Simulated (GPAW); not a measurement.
# Angle-resolved view of bilayer T-TiS2, part 3 of 4

Wanted: the bands by layer, the work function or ionisation potential, and valence spectra of bilayer T-TiS2.

GPAW 26.7.0; DFT, PBE, PAW datasets of GPAW, plane waves, scalar-relativistic.

So far, work function, upper face (eV): step 3 (relaxing the atoms) 5.77.

## (4) Bands by layer

This is the main run. States are solved along the surface zone's path and weighed by where they lie along the normal, since photoemission sees the top layers.

Input file run.py:

```python
import json
import numpy as np
from ase import Atoms
from ase.parallel import paropen
from gpaw import GPAW, PW, FermiDirac, Mixer, MixerDif, setup_paths

atoms = Atoms(['S', 'Ti', 'S', 'S', 'Ti', 'S'],
              cell=[[3.405645, -0.0, 0.0], [-1.702823, 2.949376, 0.0], [0.0, 0.0, 23.5425]],
              scaled_positions=[[0.333334, 0.666671, 0.698569], [-3e-06, -5e-06, 0.637881], [0.66667, 0.333335, 0.577161], [0.33333, 0.666665, 0.422839], [3e-06, 5e-06, 0.362119], [0.666666, 0.333329, 0.301431]],
              pbc=(True, True, True))
params = dict(mode=PW(420),
              xc='PBE',
              kpts={'size': (12, 12, 1), 'gamma': True},
              occupations=FermiDirac(0.02),
              nbands=-9,
              maxiter=200,
              txt='gs.txt',
              mixer=Mixer(0.05, 8, 80))
atoms.calc = calc = GPAW(**params)
atoms.get_potential_energy()
ef = calc.get_fermi_level()
nk, ns = len(calc.get_ibz_k_points()), calc.get_number_of_spins()
out = dict(free=atoms.get_potential_energy(force_consistent=True), ef=ef, nel=calc.get_number_of_electrons(), cell=atoms.cell[:], frac=atoms.get_scaled_positions(wrap=False),
           eig=[[calc.get_eigenvalues(k, s) for k in range(nk)] for s in range(ns)], forces=atoms.get_forces(apply_constraint=False))
out['v'] = calc.get_electrostatic_potential().mean(axis=(0, 1))
out['site_potential'] = calc.get_atomic_electrostatic_potentials()
dos = calc.dos(shift_fermi_level=False)
e = ef + np.arange(-30, 12, 0.05)
out['e'], out['dos'] = e - ef, dos.raw_dos(e, width=0.12)
kpts = [[0.333333, 0.333333, 0.0], [0.316667, 0.316667, 0.0], [0.3, 0.3, 0.0], [0.283333, 0.283333, 0.0], ..., [0.35, 0.3, 0.0]]  # list cut here
bands = calc.fixed_density(kpts=kpts, symmetry='off', txt='bands.txt', convergence={'bands': -2})
out['band_e'] = [[bands.get_eigenvalues(k, s) for k in range(len(kpts))] for s in range(ns)]
bands.write('bands.gpw', mode='all')
with paropen('out.json', 'w') as f:
    json.dump(out, f, default=lambda a: a.tolist())
```

On the command line:

```bash
> OMP_NUM_THREADS=1 mpirun -n 4 gpaw python run.py > run.log
```

Numbers of over 12 decimals in the logs are rounded to 6 here.

Log:

```text
__  _  _
 | _ |_)|_||  |
 |__||  | ||/\| - 26.7.0

units:  Angstrom and eV
cores:  4
OpenMP: True

Versions:

Paths:

Git-hashes:

OMP_NUM_THREADS: 1

Environment variables:
  GPAW_CPUPY:          False
  GPAW_DEBUG:          False
  GPAW_MPI_BACKEND:    cgpaw
  GPAW_MPI_OPTIONS:    None
  GPAW_NO_C_EXTENSION: False
  GPAW_NO_GPU_MPI:     False
  GPAW_TRACE:          False
  GPAW_USE_GPUS:       False

Input parameters:
  mode=PW(ecut=420.0),
  kpts=MonkhorstPack(size=(12, 12, 1), gamma=True),
  maxiter=200,
  mixer=Pulay(name='pulay', nmaxold=8, beta=0.05, weight=80, sigma=0.015, g_ss=None),
  nbands=-9,
  occupations=Occupations(name='fermi-dirac', width=0.02, fixmagmom=False),
  xc=XC(name='PBE')

Diagonalizing LCAO Hamiltonian
Converting LCAO to pw mode

         S

       Ti
            S

         S

       Ti
            S

Atoms  # Å, Bohr magnetons
|   | symbol |         x |         y |         z |    initial magnetic moments |
|---|--------|-----------|-----------|-----------|-----------------------------|
| 0 |      S | -0.000005 |  1.966263 | 16.446061 | ( 0.0000,  0.0000,  0.0000) |
| 1 |     Ti | -0.000002 | -0.000015 | 15.017313 | ( 0.0000,  0.0000,  0.0000) |
| 2 |      S |  1.702831 |  0.983130 | 13.587813 | ( 0.0000,  0.0000,  0.0000) |
| 3 |      S | -0.000009 |  1.966246 |  9.954687 | ( 0.0000,  0.0000,  0.0000) |
| 4 |     Ti |  0.000002 |  0.000015 |  8.525187 | ( 0.0000,  0.0000,  0.0000) |
| 5 |      S |  1.702827 |  0.983113 |  7.096439 | ( 0.0000,  0.0000,  0.0000) |

Unit cell  # Å
| periodic |         x |         y |         z |   lengths |     angles |
|----------|-----------|-----------|-----------|-----------|------------|
|      yes |  3.405645 | -0.000000 |  0.000000 |  3.405645 |  90.000000 |
|      yes | -1.702823 |  2.949376 |  0.000000 |  3.405646 |  90.000000 |
|      yes |  0.000000 |  0.000000 | 23.542500 | 23.542500 | 120.000000 |

Number of symmetries: 2
Symmetry operations  # r_c * U_cc + t_c -> r_c
|   | kind |            matrix            |
|---|------|------------------------------|
| 0 |  E   |  1, 0, 0,  0, 1, 0,  0, 0, 1 |
| 1 |  i   | -1, 0, 0,  0,-1, 0,  0, 0,-1 |

BZ-sampling:
  Number of BZ points: 144
  Number of IBZ points: 74

  Monkhorst-Pack size: [12, 12, 1]
  Monkhorst-Pack shift: [0.041667, 0.041667, 0.0]

K-points  # in reciprocal-cell coordinates
|     |                                coordinates |     weight |
|-----|--------------------------------------------|------------|
|   0 | ( -0.00000000,  -0.00000000,   0.00000000) | 0.00694444 |
|   1 | ( -0.00000000,   0.08333333,   0.00000000) | 0.01388889 |
|   2 | ( -0.00000000,   0.16666667,   0.00000000) | 0.01388889 |
|   3 | ( -0.00000000,   0.25000000,   0.00000000) | 0.01388889 |
|   4 | ( -0.00000000,   0.33333333,   0.00000000) | 0.01388889 |
|   5 | ( -0.00000000,   0.41666667,   0.00000000) | 0.01388889 |
|   6 | ( -0.00000000,   0.50000000,   0.00000000) | 0.00694444 |
|   7 | (  0.08333333,  -0.41666667,   0.00000000) | 0.01388889 |
|   8 | (  0.08333333,  -0.33333333,   0.00000000) | 0.01388889 |
|   9 | (  0.08333333,  -0.25000000,   0.00000000) | 0.01388889 |
| ... |                                            |            |
|  73 | (  0.50000000,   0.50000000,   0.00000000) | 0.00694444 |

Plane wave coefficients: 4646
Cutoff: 420.0 eV

Spin-components: 1 (collinear spins)
Bands:           33
Projectors:      32
Spin-degeneracy: 2
Datatype:        complex128

  Storage: CPU
  Wave functions: 180_317_280 bytes (45_079_320 per core)
  Projectors: 142_068_160 bytes (35_517_040 per core)

Parallelization:
  kpt:    4
  domain: 1
  band:   1

Density:
  Valence electrons: 48.0
  Components: 1
  Grid points: [ 18  18 112]
  Charge: 0.0  # |e|

Potential:
  Grid points: [ 18  18 112]

species:
  S:
    name:    Sulfur
    Z:       16.0
    valence: 6
    core:    10
    charge:  0.0  # [|e|]
    file:    S.PBE.gz
    compensation charges:
      type: gauss
      rc: 0.24  # [Å]
      lmax: 2
    cutoffs:
      filter: 1.77  # [Å]
      core: 1.66  # [Å]
    projectors
    | kind |    occ | energy [eV] | rcut [Å] |
    |------|--------|-------------|----------|
    |   3s |  2.000 |     -17.254 |    0.974 |
    |   3p |  4.000 |      -7.008 |    0.979 |
    |    s |        |       9.957 |    0.974 |
    |    p |        |      20.203 |    0.979 |
    |    d |        |       0.000 |    0.900 |

    Using partial waves for S as LCAO basis

  Ti:
    name:    Titanium
    Z:       22.0
    valence: 12
    core:    10
    charge:  0.0  # [|e|]
    file:    Ti.PBE.gz
    compensation charges:
      type: gauss
      rc: 0.38  # [Å]
      lmax: 2
    cutoffs:
      filter: 2.23  # [Å]
      core: 1.02  # [Å]
    projectors
    | kind |    occ | energy [eV] | rcut [Å] |
    |------|--------|-------------|----------|
    |   3s |  2.000 |     -62.623 |    1.270 |
    |   4s |  2.000 |      -4.466 |    1.270 |
    |   3p |  6.000 |     -38.862 |    1.058 |
    |   4p |  0.000 |      -1.466 |    1.058 |
    |   3d |  2.000 |      -4.258 |    1.058 |
    |    d |        |      22.953 |    1.058 |

    Using partial waves for Ti as LCAO basis

Reference energy: -89878.508154  # eV

eigensolver:
  PPCG
  Converge bands: occupied
  niter=2

density mixing:
  Pulay-Mixer
  Linear mixing parameters: 0.05
  Old densities: 8
  Fourier metric: weight=80, sigma=0.015

occupation numbers:
  Fermi-Dirac:
    width: 0.0200  # eV

poisson solver:
  ecut: 3360.0  # eV

xc functional:
  name: PBE with 2 nearest neighbor stencil

Initialization done in: 4.572 s

convergence criteria:
- Maximum [total energy] change in last 3 cyles: 0.0005 eV / valence electron
- Maximum integral of absolute [dens]ity change: 0.0001 electrons / valence electron
- Maximum integral of absolute [eigenst]ate change: 4e-08 eV^2 / valence electron
maximum number of iterations: 200

SCF iterations
|iter     |     time |      energy | eigst |  dens |
|---------|----------|-------------|-------|-------|
|iter:   1|       0s |  -39.050034 | +0.10 |       |
|iter:   2|       4s |  -38.524828 | -1.45 | -1.02 |
|iter:   3|       9s |  -37.599028 | -1.06 | -1.10 |
|iter:   4|      14s |  -37.492942 | -2.06 | -1.34 |
|iter:   5|      18s |  -37.391079 | -1.42 | -1.40 |
|iter:   6|      22s |  -37.609084 | -1.46 | -1.63 |
|iter:   7|      26s |  -37.394637 | -1.88 | -1.43 |
|iter:   8|      31s |  -37.383891 | -2.41 | -2.08 |
|iter:   9|      36s |  -37.384644c| -3.72 | -2.67 |
|iter:  10|      40s |  -37.384313c| -4.08 | -2.81 |
|iter:  11|      44s |  -37.384595c| -4.26 | -3.46 |
|iter:  12|      48s |  -37.384375c| -5.20 | -2.95 |
|iter:  13|      52s |  -37.384312c| -5.07 | -3.20 |
|iter:  14|      56s |  -37.384315c| -6.09 | -3.94 |
|iter:  15|      61s |  -37.384315c| -7.12 | -4.22c|
|iter:  16|      66s |  -37.384315c| -7.35 | -4.32c|
|iter:  17|      68s |  -37.384315c| -7.70c| -4.82c|

Converged in 17 steps
SCF loop duration: 72.080 s (4.240 s/step)
Energy contributions relative to reference atoms: (reference = -89878.508154)

Energy contributions:
  Kinetic:          38.009423
  Coulomb:         -43.646383
  Zero:              0.346763
  External:          0.000000
  Xc:              -32.093111
  Entropy:          -0.002012
  Spinorbit:         0.000000
  ----------------------------
  Free energy:     -37.385321
  Extrapolated:    -37.384315

dipole moment: (0.000001, 0.000001, 0.000009)  # |e|*Ang

Fermi level: -0.110
Eigenvalues  # (at kpt = [-0.000, -0.000, 0.000])
| band index |      eig [eV] | occ [0-2] |
|------------|---------------|-----------|
|          0 |       -57.833 |     2.000 |
|        ... |               |           |
|         14 |        -2.857 |     2.000 |
|         15 |        -2.857 |     2.000 |
|         16 |        -2.854 |     2.000 |
|         17 |        -2.854 |     2.000 |
|         18 |        -1.836 |     2.000 |
|         19 |        -1.277 |     2.000 |
|         20 |        -0.114 |     1.095 |
|         21 |        -0.114 |     1.095 |
|         22 |        -0.099 |     0.720 |
|         23 |        -0.099 |     0.720 |
|         24 |         0.327 |     0.000 |
|         25 |         0.327 |     0.000 |
|         26 |         0.327 |     0.000 |
|         27 |         0.328 |     0.000 |
|         28 |         0.859 |     0.000 |
|         29 |         1.059 |     0.000 |
|        ... |               |           |
|         32 |         3.480 |     0.000 |

No gap
No difference between direct/indirect transitions

Forces  # eV/Ang
|        x |        y |        z |
|----------|----------|----------|
|  0.00006 | -0.00005 | -0.01826 |  # S    0
|  0.00001 |  0.00004 | -0.01500 |  # Ti   1
| -0.00006 |  0.00002 |  0.03456 |  # S    2
|  0.00006 | -0.00002 | -0.03456 |  # S    3
| -0.00001 | -0.00004 |  0.01500 |  # Ti   4
| -0.00006 |  0.00005 |  0.01826 |  # S    5

Force computation time: 0.471  # s

timing:  # [seconds]
  Total:  168.648  # ━━━━━━━━━━━━━━━━━━━━━━━━━━━━━━━━━━━━━━━━━━━━━━━━━━━━━━━━
  Init:     4.084  # ━╸
  SCF:     72.080  # ━━━━━━━━━━━━━━━━━━━━━━━━
  Forces:   0.471  #

Max RSS: 365.086  # MiB
```

The job ended after 2.8 min (4 MPI ranks of Intel Xeon 6975P-C (Granite Rapids), shared host).

Numbers from this step:

```yaml
free_energy: -37.39 eV
fermi_energy: -0.1101 eV
work_function_upper_face: 5.766 eV
work_function_lower_face: 5.766 eV
dos_at_the_fermi_level: 1.183 states/eV/cell
```

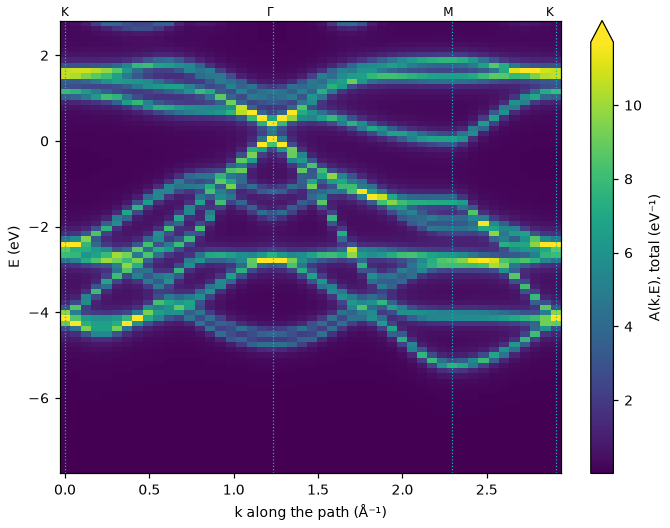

A(k,E), total over k along the path and E. Zero: Fermi level.

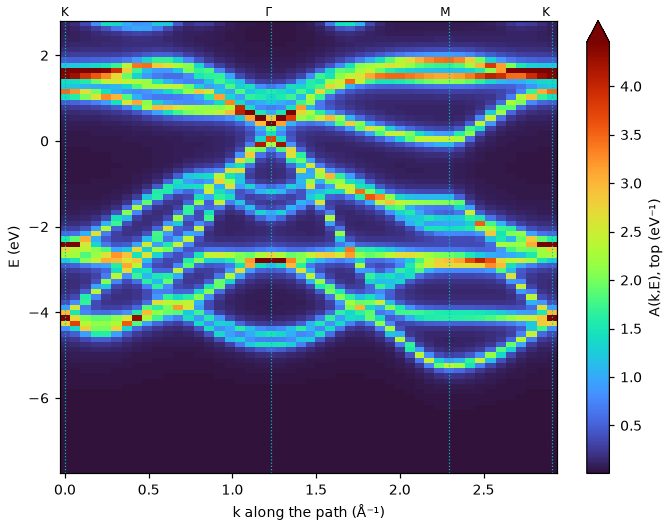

A(k,E), top over k along the path and E. Zero: Fermi level.

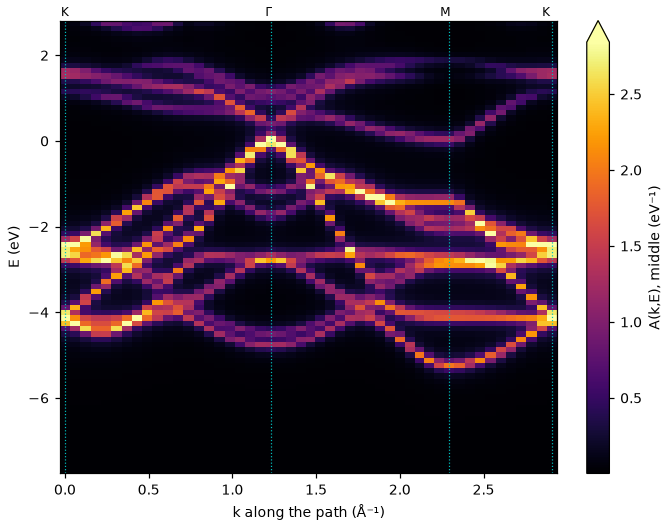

A(k,E), middle over k along the path and E. Zero: Fermi level.

Peaks of A(k,E) at the labelled points: for each region the eleven nearest the zero at most, each over 6 % of that point's highest, and the highest may be left out; weight and spread sum the levels within three half widths or 0.3 eV, so near peaks share levels. Peaks of the spectral function, the first 40 of 71 rows:

```csv
point,weight on,E (eV),A (1/eV),weight near the peak,rms spread of levels (eV)
K,total,-4.16,17.44,6,0.065
K,total,-2.64,8.159,6,0.122
K,total,-2.44,14.47,6,0.122
K,total,1.14,8.4,2,0.001
K,total,1.58,13.92,4,0.033
K,top,-4.16,5.479,1.84,0.063
K,top,-2.64,2.315,1.883,0.119
K,top,-2.42,4.78,1.604,0.081
K,top,1.14,3.619,0.864,0.001
K,top,1.58,5.781,1.661,0.033
K,middle,-4.18,4.471,1.598,0.068
K,middle,-2.64,2.759,1.82,0.122
K,middle,-2.44,4.135,1.82,0.122
K,middle,1.14,0.404,0.085,0.001
K,middle,1.58,1.642,0.476,0.032
Γ,total,-4.76,4.308,2,0.142
Γ,total,-4.48,4.312,2,0.142
Γ,total,-2.74,15.91,4,0.002
Γ,total,-1.72,4.202,1,0
Γ,total,-1.16,4.199,1,0
Γ,total,0,16.34,4,0.008
Γ,total,0.44,16.58,4,0
Γ,total,0.98,4.98,2,0.1
Γ,total,1.16,4.814,2,0.1
Γ,top,-4.76,1.453,0.708,0.142
Γ,top,-4.48,1.599,0.708,0.142
Γ,top,-2.74,5.721,1.439,0.002
Γ,top,-1.72,1.32,0.313,0
Γ,top,-1.16,1.345,0.32,0
Γ,top,0,4.558,1.094,0.008
Γ,top,0.44,7.102,1.737,0
Γ,top,0.98,1.759,0.673,0.1
Γ,top,1.16,1.579,0.673,0.1
Γ,middle,-4.76,1.243,0.523,0.141
Γ,middle,-4.48,1.006,0.523,0.141
Γ,middle,-2.74,2.71,0.68,0.002
Γ,middle,-1.72,1.154,0.278,0
Γ,middle,-1.16,1.102,0.264,0
Γ,middle,0,5.32,1.341,0.008
Γ,middle,0.44,0.985,0.196,0
```

The planar mean, electrostatic potential oscillates, so the rows of the table below give means over windows of 1 Å about each position, cut where the curve ends. Its maxima inside the range that stand out by 2 % of the span (Å: eV): 7.8: -5.40, 9.2: -5.41, 11.8: 5.50, 14.3: -5.41, 15.8: -5.40. Its minima: 7.1: -15.8, 8.5: -14.5, 10.0: -15.7, 13.6: -15.7, 15.0: -14.5, 16.4: -15.8.

From the Fermi level. The planar mean, electrostatic potential by z; means over each step:

```csv
z (Å),"planar mean, electrostatic potential (eV)"
0,5.77
1,5.77
2,5.77
3,5.77
4,5.76
5,5.68
6,3.71
7,-10.3
8,-8.76
9,-9.09
10,-10.7
11,3.34
12,5.24
13,-2.75
14,-9.66
15,-11.6
16,-9.44
17,-3.37
18,5.28
19,5.75
20,5.77
21,5.77
22,5.77
23,5.77
```

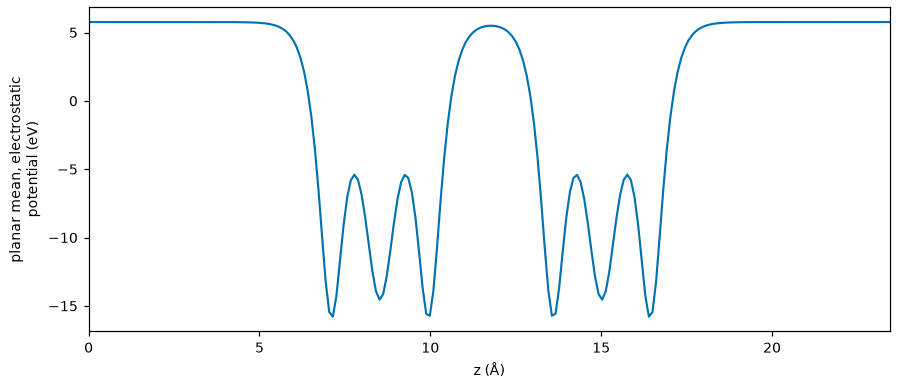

Planar mean, electrostatic potential, plotted against z.

The DOS has structure finer than the step of the table below, so its rows give means over 1 eV, whole bins alone (the curve runs from -14.8 to 2.5 eV). Peaks (eV: height): -12.0: 13.7, -4.1: 12.2, -2.7: 15.0, -1.8: 7.65, -1.4: 6.52, 0.7: 6.30, 1.5: 13.7.

Table of DOS by E, zero at the Fermi level; means over each step:

| E (eV) | DOS (states/eV/cell) |
| --- | --- |
| -14 | 0.0934 |
| -13 | 1.57 |
| -12 | 6.34 |
| -11 | 0 |
| -10 | 0 |
| -9 | 0 |
| -8 | 0 |
| -7 | 0 |
| -6 | 1.0e-4 |
| -5 | 1.83 |
| -4 | 5.91 |
| -3 | 7.70 |
| -2 | 5.11 |
| -1 | 3.24 |
| 0 | 1.73 |
| 1 | 5.72 |
| 2 | 4.75 |

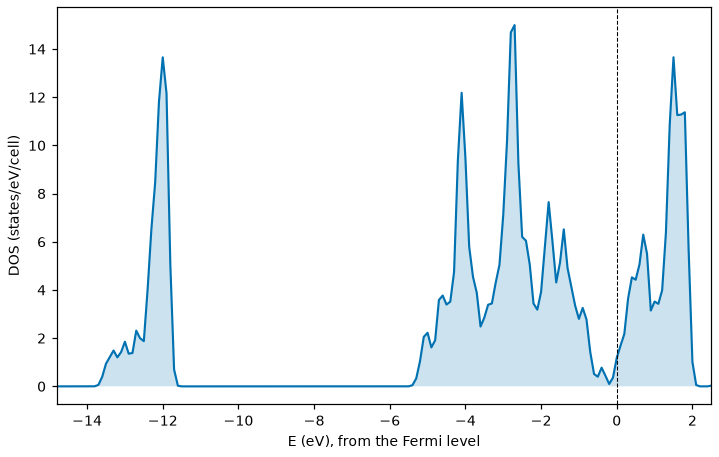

DOS against E.

Electrostatic potential energy averaged over the atom's compensation charge by atom:

| atom | electrostatic potential energy averaged over the atom's compensation charge (eV) |
| --- | --- |
| S1 | -187 |
| Ti2 | -81 |
| S3 | -187 |
| S4 | -187 |
| Ti5 | -81 |
| S6 | -187 |

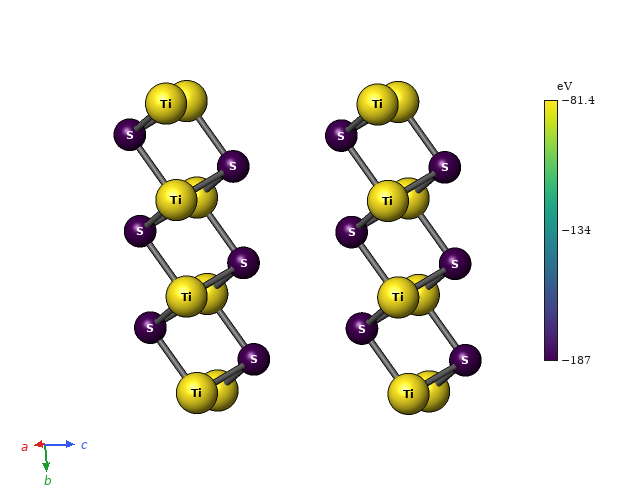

Atoms coloured by electrostatic potential energy averaged over the atom's compensation charge. 1×3×1 cells are drawn. Some periodic images of atoms are drawn too.

States with weight above 0.08 nearest the zero at K of the zone, within the window kept, -5.2 to 2.8 eV (levels that the program groups as degenerate share a row):

```csv
E (eV),"weight, total","weight, top","weight, middle"
-4.07,1.00,0.28,0.32
-4.02,1.00,0.30,0.28
-2.72,1.00,0.28,0.34
-2.63,1.00,0.26,0.36
-2.46,2.00,0.63,0.64
-2.40,2.00,0.72,0.47
1.13,1.00,0.43,0.04
1.13,1.00,0.43,0.04
1.55,2.00,0.82,0.26
1.61,2.00,0.84,0.22
```

States with weight above 0.08 nearest the zero at Γ of the zone, within the window kept, -5.2 to 2.8 eV (levels that the program groups as degenerate share a row):

```
E (eV)  weight, total  weight, top  weight, middle
 -4.47           1.00         0.37            0.23
 -2.75           2.00         0.72            0.34
 -2.74           2.00         0.72            0.34
 -1.73           1.00         0.31            0.28
 -1.17           1.00         0.32            0.26
  0.00           2.00         0.55            0.67
  0.01           2.00         0.55            0.67
  0.44           4.00         1.74            0.20
  0.97           1.00         0.35            0.17
  1.17           1.00         0.32            0.22
```

States with weight above 0.08 nearest the zero at M of the zone, within the window kept, -5.2 to 2.8 eV (levels that the program groups as degenerate share a row):

```csv
E (eV),"weight, total","weight, top","weight, middle"
-2.71,1.00,0.33,0.22
-2.08,1.00,0.33,0.28
-1.84,1.00,0.31,0.31
-1.41,1.00,0.29,0.30
-1.38,1.00,0.29,0.30
0.00,1.00,0.38,0.16
0.07,1.00,0.35,0.20
1.48,2.00,0.96,0.02
1.86,1.00,0.45,0.04
1.87,1.00,0.45,0.04
```

The largest force component on a free atom is 0.035 eV/Å, a little over the usual target of 0.03 eV/Å.

(Continued in part 4 of 4.)

[Logs are printed without paths, hosts, clocks, repeated set-up lines and the standing remarks that a program may print on its own settings, such as how far it seeks lower states.]

[Hosts, paths, dates, database ids (printed as entryN), source tags and the programs' standing remarks are cut or masked in the printed files.]

[Maps of the electrostatic potential energy from the unnamed code leave out the sawtooth potential of an applied field or a dipole correction, so their vacuum need not be flat; work functions include it.]
